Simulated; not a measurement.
# Phonons of LuAs with LDA and PBEsol

LuAs in the cubic space group Fm3̄m. Each set was computed at the lattice constants that its functional gives at zero pressure. Both runs share their settings: phonons by linear response on a 4 × 4 × 4 mesh of wavevectors (a plane-wave cutoff of 420 eV and 12 × 12 × 12 k-points).

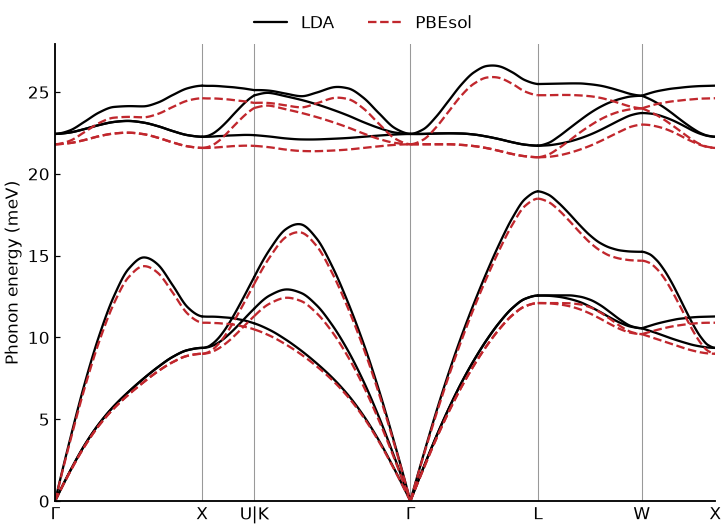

| functional | lattice constants | highest frequency on the path |
| --- | --- | --- |
| LDA | a = 5.547 Å | 26.6 meV |
| PBEsol | a = 5.610 Å | 25.9 meV |

The larger the cell, the lower the top of the spectrum: from LDA to PBEsol the volume grows by 3.4 % and the highest frequency falls by 2.7 %. At X the lowest branch lies at 9.4 meV (LDA) and 9.0 meV (PBEsol).

Measured cost of the runs behind these results (DFPT phonons, LuAs, 2 atoms, k-mesh 12×12×12, cutoff 420 eV, q-mesh 4×4×4), on shared hosts:

| level | hardware | wall time |
| --- | --- | --- |
| LDA | 4 threads of AMD EPYC 7R43 (Zen 3) | 11 min |
| PBEsol | 4 threads of AMD EPYC 9R45 (Zen 5) | 3.2 min |
